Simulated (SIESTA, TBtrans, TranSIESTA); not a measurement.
# point contact of two Pt(111) tips, apexes (Pt and Pt) 3.16 Å apart as built, 3 x 3 cell (relaxed at zero bias, lead layers held): electron transport, part 2 of 4

The experiment to be met: the conductance histogram of clean platinum break junctions at 4.2 K has a large peak at 1.4 to 1.8 G0, from contacts of one atom (Measurement of the conductance of a hydrogen molecule (2002), arXiv cond-mat/0208407). Which level of theory is enough for the transmission of point contact of two Pt(111) tips, apexes (Pt and Pt) 3.16 Å apart as built, 3 x 3 cell (relaxed at zero bias, lead layers held)? The current runs along the third cell vector; the first and last atoms are layers of the leads.

SIESTA 5.4.2, TBtrans 5.4.2 and TranSIESTA 5.4.2; PBE, numerical atomic orbitals (SZP), PseudoDojo norm-conserving files converted to PSML; other levels are named step by step (the session's first sound run).

So far. Step 2 (Relaxing the channel): The path lists 10 of the run's 17 geometries, picked evenly, with step numbers rebuilt afterwards that can be off by one. From the first geometry to the last the energy changes by -0.908 eV. Step 3 (One principal layer of the lead): SIESTA lists orbital radii in bohr. The longest on the lead's atoms, 6.39 bohr, is 3.38 Å, so two such orbitals overlap up to 6.77 Å; the nearest atoms of layers two apart are 9.31 Å apart.

## Step 4: The junction at zero bias, case PBE, SZP, periodic

This step: PBE, numerical atomic orbitals (SZP), PseudoDojo norm-conserving files converted to PSML; periodic run of the junction (SIESTA 5.4.2).

System of this step: point contact of two Pt(111) tips, apexes (Pt and Pt) 3.16 Å apart as built, 3 x 3 cell as built, then relaxed. The cell holds 71 atoms: 71 Pt. Its edges and angles: a = 8.422 Å, b = 8.422 Å, c = 25.852 Å, α = 90.0°, β = 90.0°, γ = 60.0°. Regions: left electrode layer, 27 atoms (27 Pt); scattering region, 17 atoms (17 Pt); right electrode layer, 27 atoms (27 Pt). The structure's axis is c.

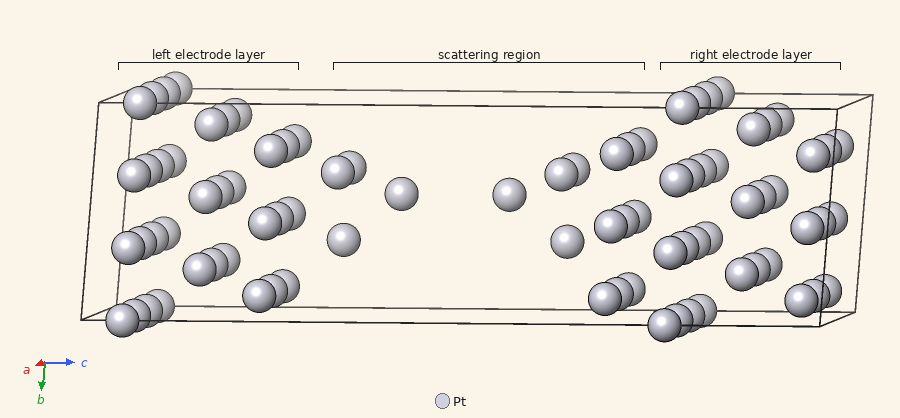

The cell of this step (platinum light grey). Some periodic images of atoms are drawn too.

The junction runs as a periodic cell, and its Hamiltonian is saved for the transmission.

The input, DEV.fdf:

```
SystemLabel DEV
NumberOfAtoms 71
NumberOfSpecies 1
%block ChemicalSpeciesLabel
  1 78 Pt
%endblock ChemicalSpeciesLabel
LatticeConstant 1.0 Ang
%block LatticeVectors
  8.421642 0.000000 0.000000
  4.210821 7.293356 0.000000
  0.000000 0.000000 25.851598
%endblock LatticeVectors
AtomicCoordinatesFormat Ang
%block AtomicCoordinatesAndAtomicSpecies
  0.000000 0.000000 1.146040 1
  1.403607 2.431119 1.146040 1
  2.807214 4.862237 1.146040 1
  2.807214 0.000000 1.146040 1
  4.210821 2.431119 1.146040 1
  5.614428 4.862237 1.146040 1
  5.614428 0.000000 1.146040 1
  7.018035 2.431119 1.146040 1
  8.421642 4.862237 1.146040 1
  1.403607 0.810373 3.438121 1
  2.807214 3.241491 3.438121 1
  4.210821 5.672610 3.438121 1
  4.210821 0.810373 3.438121 1
  5.614428 3.241491 3.438121 1
  7.018035 5.672610 3.438121 1
  7.018035 0.810373 3.438121 1
  8.421642 3.241491 3.438121 1
  9.825249 5.672610 3.438121 1
  2.807214 1.620746 5.730201 1
  4.210821 4.051864 5.730201 1
  5.614428 6.482983 5.730201 1
  5.614428 1.620746 5.730201 1
  7.018035 4.051864 5.730201 1
  8.421642 6.482983 5.730201 1
  8.421642 1.620746 5.730201 1
  9.825249 4.051864 5.730201 1
  11.228856 6.482983 5.730201 1
  4.219120 2.435909 7.860240 1
  5.615456 4.855817 7.859848 1
  7.012989 2.435222 7.859848 1
  5.616153 3.242489 9.884841 1
  5.614396 3.241475 13.661481 1
  4.219329 2.436028 15.684122 1
  5.613161 4.851469 15.683991 1
  7.008076 2.435404 15.683989 1
  2.807214 1.620746 17.829316 1
  4.210821 4.051864 17.829316 1
  5.614428 6.482983 17.829316 1
  5.614428 1.620746 17.829316 1
  7.018035 4.051864 17.829316 1
  8.421642 6.482983 17.829316 1
  8.421642 1.620746 17.829316 1
  9.825249 4.051864 17.829316 1
  11.228856 6.482983 17.829316 1
  0.000000 0.000000 20.121396 1
  1.403607 2.431119 20.121396 1
  2.807214 4.862237 20.121396 1
  2.807214 0.000000 20.121396 1
  4.210821 2.431119 20.121396 1
  5.614428 4.862237 20.121396 1
  5.614428 0.000000 20.121396 1
  7.018035 2.431119 20.121396 1
  8.421642 4.862237 20.121396 1
  1.403607 0.810373 22.413477 1
  2.807214 3.241491 22.413477 1
  4.210821 5.672610 22.413477 1
  4.210821 0.810373 22.413477 1
  5.614428 3.241491 22.413477 1
  7.018035 5.672610 22.413477 1
  7.018035 0.810373 22.413477 1
  8.421642 3.241491 22.413477 1
  9.825249 5.672610 22.413477 1
  2.807214 1.620746 24.705557 1
  4.210821 4.051864 24.705557 1
  5.614428 6.482983 24.705557 1
  5.614428 1.620746 24.705557 1
  7.018035 4.051864 24.705557 1
  8.421642 6.482983 24.705557 1
  8.421642 1.620746 24.705557 1
  9.825249 4.051864 24.705557 1
  11.228856 6.482983 24.705557 1
%endblock AtomicCoordinatesAndAtomicSpecies
XC.Functional GGA
XC.Authors PBE
PAO.BasisSize SZP
PAO.EnergyShift 0.01 Ry
PAO.SplitNorm 0.15
Mesh.Cutoff 300 Ry
ElectronicTemperature 300 K
Spin non-polarized
MaxSCFIterations 200
SCF.MustConverge true
SCF.DM.Tolerance 0.0001
SCF.H.Tolerance 0.001 eV
SCF.Mixer.Method Pulay
SCF.Mixer.Weight 0.05
SCF.Mixer.History 10
WriteMullikenPop 1
%block kgrid.MonkhorstPack
  4 0 0 0.0
  0 4 0 0.0
  0 0 2 0.0
%endblock kgrid.MonkhorstPack
%block TS.Elecs
  Left
  Right
%endblock TS.Elecs
%block TS.Elec.Left
  HS ELEC.TSHS
  chemical-potential Left
  semi-inf-direction -A3
  electrode-position 1
  bulk false
  Eta 0.0001 eV
  Out-of-core true
  tbt.Out-of-core false
%endblock TS.Elec.Left
%block TS.Elec.Right
  HS ELEC.TSHS
  chemical-potential Right
  semi-inf-direction +A3
  electrode-position end -1
  bulk false
  Eta 0.0001 eV
  Out-of-core true
  tbt.Out-of-core false
%endblock TS.Elec.Right
%block TS.ChemPots
  Left
  Right
%endblock TS.ChemPots
%block TS.ChemPot.Left
  mu V/2
  contour.eq
    begin
      C-Left
      T-Left
    end
%endblock TS.ChemPot.Left
%block TS.Contour.C-Left
  part circle
  from -120.0 eV + V/2 to -10 kT + V/2
  points 40
  method g-legendre
%endblock TS.Contour.C-Left
%block TS.Contour.T-Left
  part tail
  from prev to inf
  points 10
  method g-fermi
%endblock TS.Contour.T-Left
%block TS.ChemPot.Right
  mu -V/2
  contour.eq
    begin
      C-Right
      T-Right
    end
%endblock TS.ChemPot.Right
%block TS.Contour.C-Right
  part circle
  from -120.0 eV - V/2 to -10 kT - V/2
  points 40
  method g-legendre
%endblock TS.Contour.C-Right
%block TS.Contour.T-Right
  part tail
  from prev to inf
  points 10
  method g-fermi
%endblock TS.Contour.T-Right
TS.Elecs.Neglect.Principal true
TS.Contours.Eq.Pole 2.5 eV
%block TS.Contours.nEq
  neq
%endblock TS.Contours.nEq
%block TS.Contour.nEq.neq
  part line
  from -|V|/2 - 5 kT to |V|/2 + 5 kT
  delta 0.02 eV
  method mid-rule
%endblock TS.Contour.nEq.neq
SaveElectrostaticPotential true
DM.UseSaveDM true
SolutionMethod diagon
TS.HS.Save true
```

Started as:

```bash
> OMP_NUM_THREADS=1 mpirun -n 8 siesta DEV.fdf > periodic.scf0.out
```

What it wrote:

```text
[set-up: chosen lines alone; mixer, timer, moment and ruler lines and repeats of a warning are left out throughout]
                           *  WELCOME TO SIESTA  *
reinit: Reading from file DEV.fdf
reinit: System Label: DEV
Semicore shell(s) with  8 electrons included in the valence for Pt
# WARNING: This information might be incomplete!
siesta: System type = bulk
initatomlists: Number of atoms, orbitals, and projectors:     71   923  2272
redata: Spin configuration                          = none
redata: Mesh Cutoff                                 =   300.0000 Ry
redata: Max. number of SCF Iter                     =      200
Total number of electrons:  1278.000000
siesta: k-grid: Number of k-points = 23
Attempting to read DM from file... Failed...
InitMesh: MESH = 80 x 80 x 270 = 1728000
InitMesh: Mesh cutoff (required, used) =   300.000   301.477 Ry
[...]
iscf     Eharris(eV)        E_KS(eV)     FreeEng(eV)     dDmax    Ef(eV) dHmax(eV)
   scf:    1  -249321.675356  -251219.337337  -251219.590913  0.683122  0.282073 89.288968
   scf:    2  -206411.922442  -239009.552789  -239009.710066  1.683301 -0.293892354.226129
   scf:    3  -251686.688604  -252059.222016  -252059.531827  1.591716 -0.394031 19.836333
   scf:    4  -251945.818567  -252008.771582  -252009.064322  0.048710 -0.333448 27.978166
   scf:    5  -251854.910313  -251963.739548  -251964.035341  0.079828 -0.444196 44.838935
   scf:    6  -251730.303093  -252051.527096  -252051.839441  0.336816 -1.384883 27.277114
   scf:    7  -251879.913586  -252006.440400  -252006.760610  0.371088 -1.787131 41.905585
   scf:    8  -252173.752933  -252104.550023  -252104.894858  0.132171 -1.958684 28.786942
   scf:    9  -251272.005347  -251954.718442  -251955.012374  0.222036 -2.530003 46.079574
   scf:   10  -252219.582492  -252178.688222  -252179.026886  0.207798 -2.741547  5.613782
   scf:   11  -252180.627358  -252184.395036  -252184.741975  0.088549 -2.780537  3.846638
   scf:   12  -252185.216006  -252186.017011  -252186.363392  0.058874 -2.876743  3.068469
   scf:   13  -252183.268892  -252186.642784  -252187.002512  0.034377 -2.900343  3.502358
   scf:   14  -252187.257434  -252187.805819  -252188.162222  0.027309 -2.907800  1.664778
   scf:   15  -252187.824829  -252187.954835  -252188.315187  0.016145 -2.918658  0.750755
   scf:   16  -252188.006658  -252188.003435  -252188.363900  0.007773 -2.933949  0.238535
   scf:   17  -252188.003738  -252188.006885  -252188.367134  0.002392 -2.934518  0.143869
   scf:   18  -252188.002136  -252188.006686  -252188.367611  0.001172 -2.934497  0.120856
   scf:   19  -252188.008240  -252188.008533  -252188.369447  0.001140 -2.934636  0.093441
   scf:   20  -252188.009341  -252188.009125  -252188.370554  0.000951 -2.933453  0.037338
   scf:   21  -252188.009313  -252188.009313  -252188.371548  0.001315 -2.933039  0.024295
   scf:   22  -252188.008905  -252188.009127  -252188.371736  0.000554 -2.933343  0.019165
   scf:   23  -252188.008929  -252188.009031  -252188.371807  0.000265 -2.933880  0.012383
   scf:   24  -252188.008916  -252188.008976  -252188.371848  0.000194 -2.934253  0.006077
   scf:   25  -252188.008847  -252188.008915  -252188.371889  0.000264 -2.934348  0.002854
   scf:   26  -252188.008796  -252188.008857  -252188.371901  0.000139 -2.934265  0.002828
   scf:   27  -252188.008823  -252188.008840  -252188.371903  0.000052 -2.934303  0.001465
   scf:   28  -252188.008819  -252188.008830  -252188.371904  0.000018 -2.934274  0.001930
   scf:   29  -252188.008821  -252188.008825  -252188.371905  0.000023 -2.934306  0.001606
   scf:   30  -252188.008815  -252188.008820  -252188.371906  0.000032 -2.934445  0.001141
   scf:   31  -252188.008835  -252188.008827  -252188.371907  0.000021 -2.934495  0.000988
SCF Convergence by DM+H criterion
max |DM_out - DM_in|         :     0.0000214514
max |H_out - H_in|      (eV) :     0.0009880260
SCF cycle converged after 31 iterations
[...]
siesta: E_KS(eV) =          -252188.0088
[...]
Max    1.114026    constrained
[...]
siesta: Final energy (eV):
siesta:  Band Struct. =  -42366.634853
siesta:       Kinetic =   71781.412520
siesta:       Hartree =  460726.934486
siesta:         Edftu =       0.000000
siesta:       Eso     =       0.000000
siesta:    Ext. field =       0.000000
siesta:         Exch. =  -43062.397925
siesta:         Corr. =   -2772.991733
siesta:     Bulk bias =       0.000000
siesta:   Exch.-corr. =  -45835.389658
siesta:  Ion-electron =-1002770.548793
siesta:       Ion-ion =  263909.582618
siesta:       Ekinion =       0.000000
siesta: D3 dispersion =       0.000000
siesta:         Total = -252188.008827
siesta:         Fermi =      -2.934495
[...]
WARNING: BASIS_ENTHALPY and BASIS_HARRIS_ENTHALPY files are deprecated. They will be removed in future releases.
[...]
dhscf: Vacuum level (max, mean) =    1.898449    1.543086 eV
[...]
Job completed
Job completed
```

Run time: 15 min. Hardware: 8 MPI ranks of Arm Neoverse N1, shared host; peak memory 2 GiB.

Numbers from this step:

- free energy: -252188.3719 eV
- Fermi energy: -2.934 eV
- orbitals: 923

This run is periodic; the leads' self-energies come in only at the next step. The largest force on an atom between the electrode layers is 1.0 eV/Å; atoms there that the relaxation held count too.

## Step 5: T(E) at 0 V, case PBE, SZP, periodic

This step: PBE, numerical atomic orbitals (SZP), PseudoDojo norm-conserving files converted to PSML; Hamiltonian of the periodic cell between leads' self-energies (TBtrans 5.4.2).

T(E) comes from the Green function of the saved Hamiltonian with both leads attached, energy by energy.

The input, TBT.fdf:

```
TS.Voltage 0 eV
TBT.HS DEV.TSHS
%block TBT.k
  4 0 0 0.0
  0 4 0 0.0
  0 0 1 0.0
%endblock TBT.k
%block TBT.Contour.line
  from -1.02 eV to 1.02 eV
  delta 0.04 eV
  method mid-rule
%endblock TBT.Contour.line
TBT.T.Bulk true
TBT.DOS.Gf true
TBT.T.Eig 5
TBT.Elecs.Eta 0.0001 eV
%include DEV.fdf
```

Started as:

```bash
> OMP_NUM_THREADS=1 mpirun -n 8 tbtrans TBT.fdf > periodic.tbt0.out
```

What it wrote:

```text
[set-up: chosen lines alone; mixer, timer, moment and ruler lines and repeats of a warning are left out throughout]
                           *  WELCOME TO TBtrans  *
reinit: Reading from file TBT.fdf
reinit: System Label: DEV
tbt: Number of transport k-points = 10
tbt: Electronic temperature (reference)             =  300.0000 K
tbt: No applied bias
tbt:           >> Electrodes <<
tbt: >> Left
tbt:   Chemical shift                               =    0.000000 eV
tbt:   Electronic temperature                       =  300.000000 K
tbt:   Electrode self-energy imaginary Eta          =  0.1000E-03 eV
tbt: >> Right
tbt:   Chemical shift                               =    0.000000 eV
tbt:   Electronic temperature                       =  300.000000 K
tbt:   Electrode self-energy imaginary Eta          =  0.1000E-03 eV
ts:              >> TBtrans contour <<
 Left principal cell is perfect!
 Right principal cell is perfect!
Region (17): [A]-device
  [ 28 -- 44 ]
  [ 1 -- 27 ]
  [ 28 -- 31 ]
  [ 45 -- 71 ]
  [ 32 -- 44 ]
Region (2): [TRI] device region
tbt: [memory] sum of electrode and sparse: 31.225 MB
tbt: Estimated file size of DEV.TBT.nc: 1.822 MB
[...]
Currents (ensure entire Fermi function window):
Left -> Right, V [V] / I [A]:  0.00000     V /  0.00000     A
Left -> Right, V [V] / P [W]:  0.00000     V /  0.00000     W
```

Elapsed: 8.2 min, on 8 MPI ranks; peak memory 0.82 GiB.

This step gave:

| Item | Value |
| --- | --- |
| transmission at the Fermi level | 0.9534 |
| open channels of the lead | 16.23 |
| conductance | 1.006 G₀ |

One spin. Transmission against energy, zero at the Fermi level:

```tsv
energy (eV)	transmission
-1.000	0.235
-0.840	0.227
-0.680	0.387
-0.560	0.473
-0.520	0.398
-0.400	0.356
-0.240	0.569
-0.080	0.801
-0.040	1.07
0.000	0.953
0.040	1.19
0.080	0.920
0.240	0.829
0.400	0.689
0.520	0.656
0.680	0.714
0.840	0.699
1.000	0.705
```

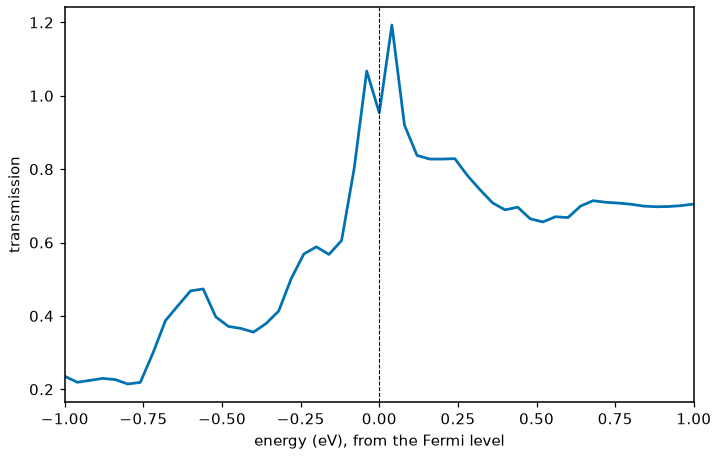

Transmission, plotted against energy.

At the mean Fermi level; k in fractions of b1, b2. Transmission by k:

```tsv
k1	k2	weight	t
-0.25	6.68e-18	0.125	0.9217
0	0	0.0625	0.8925
0.5	-1.34e-17	0.0625	0.5611
-0.25	0.25	0.125	1.192
0	0.25	0.125	0.9217
0.25	0.25	0.125	0.9207
0.5	0.25	0.125	1.192
-0.25	0.5	0.125	1.192
0	0.5	0.0625	0.5611
0.5	0.5	0.0625	0.5603
```

One spin. The open channels of the lead by energy, zero at the Fermi level:

```tsv
energy (eV)	open channels of the lead
-1.000	16.9
-0.880	15.7
-0.760	13.9
-0.640	13.9
-0.520	13.9
-0.400	16.1
-0.280	17.6
-0.160	18.7
-0.040	16.6
0.000	16.2
0.040	13.2
0.160	11.1
0.280	7.68
0.400	8.05
0.520	7.67
0.640	6.19
0.760	6.18
0.880	5.81
1.000	5.81
```

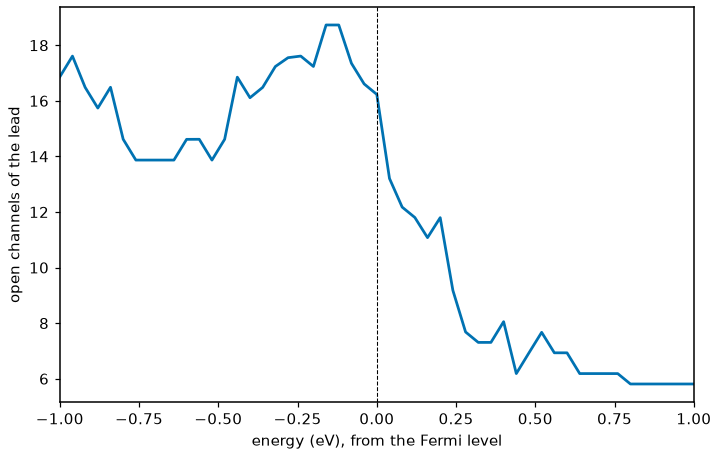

Open channels of the lead, plotted against energy.

Table of eigenchannel transmission by energy, zero at the Fermi level:

```tsv
energy (eV)	channel 1	channel 2	channel 3	channel 4
-1.000	0.220	0.0124	0.00281	3.7e-4
-0.800	0.170	0.0260	0.0186	8.1e-5
-0.600	0.436	0.0231	0.00904	6.6e-5
-0.400	0.309	0.0340	0.0131	1.7e-5
-0.200	0.426	0.100	0.0617	1.7e-5
0.000	0.614	0.204	0.135	4.4e-5
0.200	0.770	0.0411	0.0168	4.4e-6
0.400	0.678	0.00727	0.00391	1.1e-6
0.600	0.660	0.00512	0.00306	4.1e-7
0.800	0.697	0.00487	0.00299	2.5e-7
1.000	0.696	0.00483	0.00357	3.3e-7
```

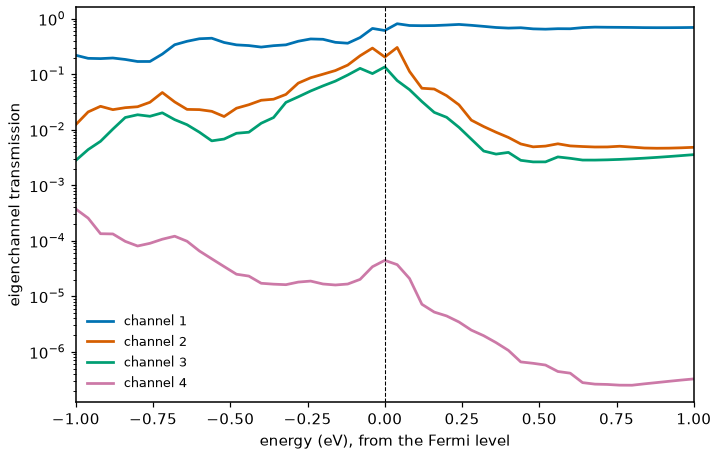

Eigenchannel transmission, plotted against energy.

The conductance is 1.01 G0. The largest eigenchannels at the Fermi level pass 0.61, 0.20 and 0.14 (means over the transverse mesh). By hand: With G0 = 2e²/h = 77.48 µS, G = 1.01 × 77.48 µS = 77.9 µS, a resistance of 12.8 kΩ a cell.

## Step 6: The junction at zero bias, case basis SZ

This step: PBE, numerical atomic orbitals (SZ), PseudoDojo norm-conserving files converted to PSML; periodic run of the junction (SIESTA 5.4.2).

Changed here: basis SZ. A smaller basis is cheaper as a rule and a larger one more complete; the conductance shows what that is worth. The electrode was run again at this level first.

DEV.fdf: that of step 4 with these lines changed.

```diff
@@ -88,3 +88,3 @@
 XC.Authors PBE
-PAO.BasisSize SZP
+PAO.BasisSize SZ
 PAO.EnergyShift 0.01 Ry
```

Started as:

```bash
> OMP_NUM_THREADS=1 mpirun -n 8 siesta DEV.fdf > sz.scf0.out
```

What it wrote:

```text
[...]
initatomlists: Number of atoms, orbitals, and projectors:     71   710  2272
siesta: k-grid: Number of k-points = 23
Attempting to read DM from file... Failed...
InitMesh: MESH = 80 x 80 x 270 = 1728000
[...]
iscf     Eharris(eV)        E_KS(eV)     FreeEng(eV)     dDmax    Ef(eV) dHmax(eV)
[...]
scf:   27  -251948.867435  -251948.867438  -251949.198820  0.000097 -0.312891  0.002690
   scf:   28  -251948.867424  -251948.867432  -251949.198828  0.000264 -0.312632  0.003230
   scf:   29  -251948.867427  -251948.867430  -251949.198830  0.000084 -0.312599  0.001389
   scf:   30  -251948.867414  -251948.867422  -251949.198831  0.000069 -0.312587  0.000728
[...]
SCF Convergence by DM+H criterion
max |DM_out - DM_in|         :     0.0000694342
max |H_out - H_in|      (eV) :     0.0007278416
SCF cycle converged after 30 iterations
siesta:         Total = -251948.867422
siesta:         Fermi =      -0.312587
dhscf: Vacuum level (max, mean) =    0.900931    0.856402 eV
Job completed
```

Elapsed: 8.4 min, on 8 MPI ranks; peak memory 1.7 GiB.

## Step 7: Transmission at zero bias, case basis SZ

This step: PBE, numerical atomic orbitals (SZ), PseudoDojo norm-conserving files converted to PSML; Hamiltonian of the periodic cell between leads' self-energies (TBtrans 5.4.2).

TBT.fdf is that of step 5.

Started as:

```bash
> OMP_NUM_THREADS=1 mpirun -n 8 tbtrans TBT.fdf > sz.tbt0.out
```

What it wrote:

```text
[set-up: chosen lines alone; mixer, timer, moment and ruler lines and repeats of a warning are left out throughout]
                           *  WELCOME TO TBtrans  *
reinit: Reading from file TBT.fdf
reinit: System Label: DEV
tbt: Number of transport k-points = 10
tbt: Electronic temperature (reference)             =  300.0000 K
tbt: No applied bias
tbt:           >> Electrodes <<
tbt: >> Left
tbt:   Chemical shift                               =    0.000000 eV
tbt:   Electronic temperature                       =  300.000000 K
[...]
tbt:   Electronic temperature                       =  300.000000 K
tbt:   Electrode self-energy imaginary Eta          =  0.1000E-03 eV
ts:              >> TBtrans contour <<
 Left principal cell is perfect!
 Right principal cell is perfect!
Region (17): [A]-device
  [ 28 -- 44 ]
  [ 1 -- 27 ]
  [ 28 -- 31 ]
  [ 45 -- 71 ]
  [ 32 -- 44 ]
Region (2): [TRI] device region
tbt: [memory] sum of electrode and sparse: 15.857 MB
tbt: Estimated file size of DEV.TBT.nc: 1.406 MB
[...]
Currents (ensure entire Fermi function window):
Left -> Right, V [V] / I [A]:  0.00000     V /  0.00000     A
Left -> Right, V [V] / P [W]:  0.00000     V /  0.00000     W
```

The job ended after 3.9 min (8 MPI ranks; peak memory 0.57 GiB).

One spin. Table of transmission by energy, zero at the Fermi level:

```tsv
energy (eV)	transmission
-1.000	0.225
-0.920	0.243
-0.880	0.202
-0.760	0.202
-0.720	0.217
-0.640	0.201
-0.520	0.185
-0.440	0.230
-0.400	0.189
-0.280	0.171
-0.160	0.201
-0.040	0.337
0.000	0.286
0.040	0.384
0.160	0.231
0.280	0.248
0.400	0.230
0.520	0.220
0.640	0.205
0.760	0.231
0.880	0.265
1.000	0.273
```

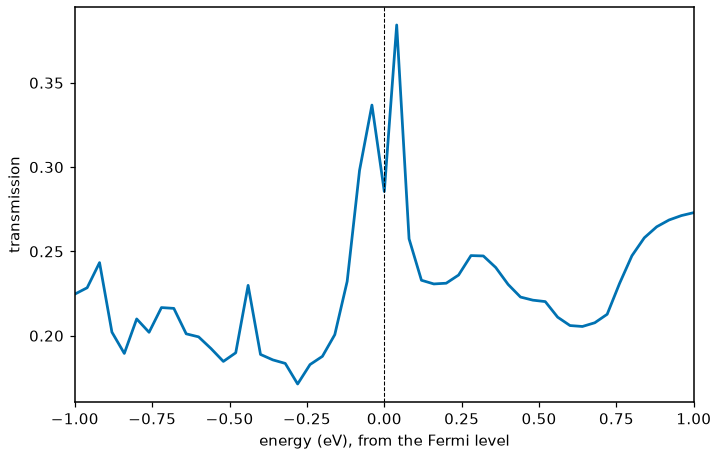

Transmission against energy.

The conductance is 0.314 G0, 0.31 times that of the case PBE, SZP, periodic. That is a thermal mean; T at the Fermi level itself gives 0.286 G0, and T(E) is not smooth near it. The largest eigenchannels at the Fermi level pass 0.20, 0.054 and 0.028 (means over the transverse mesh).

## Step 8: Self-consistent junction, 0 V, case basis DZP

This step: PBE, numerical atomic orbitals (DZP), PseudoDojo norm-conserving files converted to PSML; periodic run of the junction (SIESTA 5.4.2).

Changed here: basis DZP. A smaller basis is cheaper as a rule and a larger one more complete; the conductance shows what that is worth. The electrode was run again at this level first.

DEV.fdf: that of step 6 with these lines changed.

```diff
@@ -88,3 +88,3 @@
 XC.Authors PBE
-PAO.BasisSize SZ
+PAO.BasisSize DZP
 PAO.EnergyShift 0.01 Ry
```

Started as:

```bash
> OMP_NUM_THREADS=1 mpirun -n 8 siesta DEV.fdf > dzp.scf0.out
```

What it wrote:

```text
[...]
initatomlists: Number of atoms, orbitals, and projectors:     71  1349  2272
siesta: k-grid: Number of k-points = 23
Attempting to read DM from file... Failed...
InitMesh: MESH = 80 x 80 x 270 = 1728000
[...]
iscf     Eharris(eV)        E_KS(eV)     FreeEng(eV)     dDmax    Ef(eV) dHmax(eV)
[...]
scf:   30  -252200.797889  -252200.797880  -252201.164560  0.000031 -2.922966  0.002713
   scf:   31  -252200.797909  -252200.797895  -252201.164562  0.000048 -2.923038  0.001807
   scf:   32  -252200.797846  -252200.797871  -252201.164562  0.000124 -2.923337  0.000897
   scf:   33  -252200.797896  -252200.797883  -252201.164562  0.000032 -2.923310  0.000834
[...]
SCF Convergence by DM+H criterion
max |DM_out - DM_in|         :     0.0000320047
max |H_out - H_in|      (eV) :     0.0008335770
SCF cycle converged after 33 iterations
siesta:         Total = -252200.797883
siesta:         Fermi =      -2.923310
dhscf: Vacuum level (max, mean) =    2.070455    1.746010 eV
Job completed
```

Elapsed: 42 min, on 8 MPI ranks; peak memory 2.2 GiB.

The largest force on an atom between the electrode layers is 0.99 eV/Å; atoms there that the relaxation held count too.

(Part 2 of 4 ends here.)

[Logs are printed without paths, hosts, clocks, repeated set-up lines and the standing remarks that a program may print on its own settings, such as how far it seeks lower states.]

[Hosts, paths, dates, database ids (printed as entryN), source tags and the programs' standing remarks are cut or masked in the printed files.]

[The hand estimate by Mott's formula is printed only where it lies within 25 % of the full integral.]
